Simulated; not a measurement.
# ε₂ of BaTiO₃ by LDA, r²SCAN and PBE

BaTiO₃ (space group P4mm, No. 99); a = 4.000 Å and c = 4.018 Å. The same cell was run with LDA, r²SCAN and PBE on 8 × 8 × 8 k-points with the bands interpolated in between, from independent transitions between the bands. The plot shows ε₂ for a field across the optic axis.

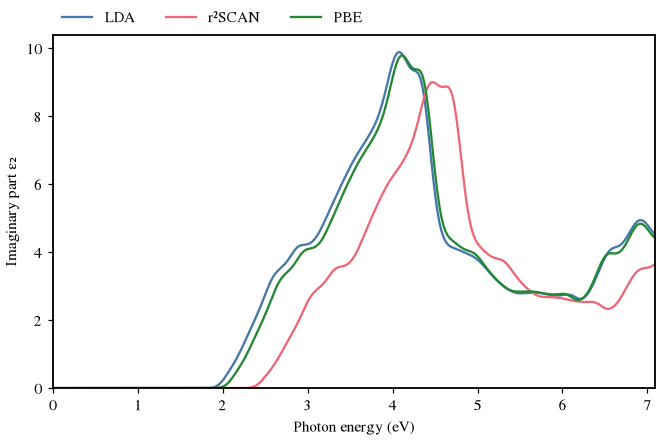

| functional | smallest vertical gap (eV) | ε∞, field across the optic axis | one peak of ε₂ (eV) |
| --- | --- | --- | --- |
| LDA | 2.00 | 6.88 | 4.1 |
| r²SCAN | 2.44 | 5.94 | 4.5 |
| PBE | 2.09 | 6.68 | 4.1 |

r²SCAN opens the widest vertical gap, 2.44 eV, 0.44 eV more than LDA, and has the lowest ε∞. Moved up by 0.40 eV, the curve of LDA stays within 11 % of the tallest peak from that of r²SCAN. Excitons are missing, so measured absorption is stronger near its onset. Local fields are left out. With LDA the smallest gap of all, 1.75 eV, is indirect; the weak absorption that sets in there needs phonons and is missing here. All of these functionals as a rule give too small a gap.

Values given without a source come from calculations.

Measured cost of the runs behind these results (SCF, optical response and bands, BaTiO3, 5 atoms, k-mesh 6×6×6, dense mesh 8×8×8), all on 4 threads of Intel Xeon at 2.70GHz, shared host:

| level | cutoff | wall time |
| --- | --- | --- |
| LDA | 420 eV | 36 s |
| r2SCAN | 500 eV | 50 s |
| PBE | 420 eV | 37 s |
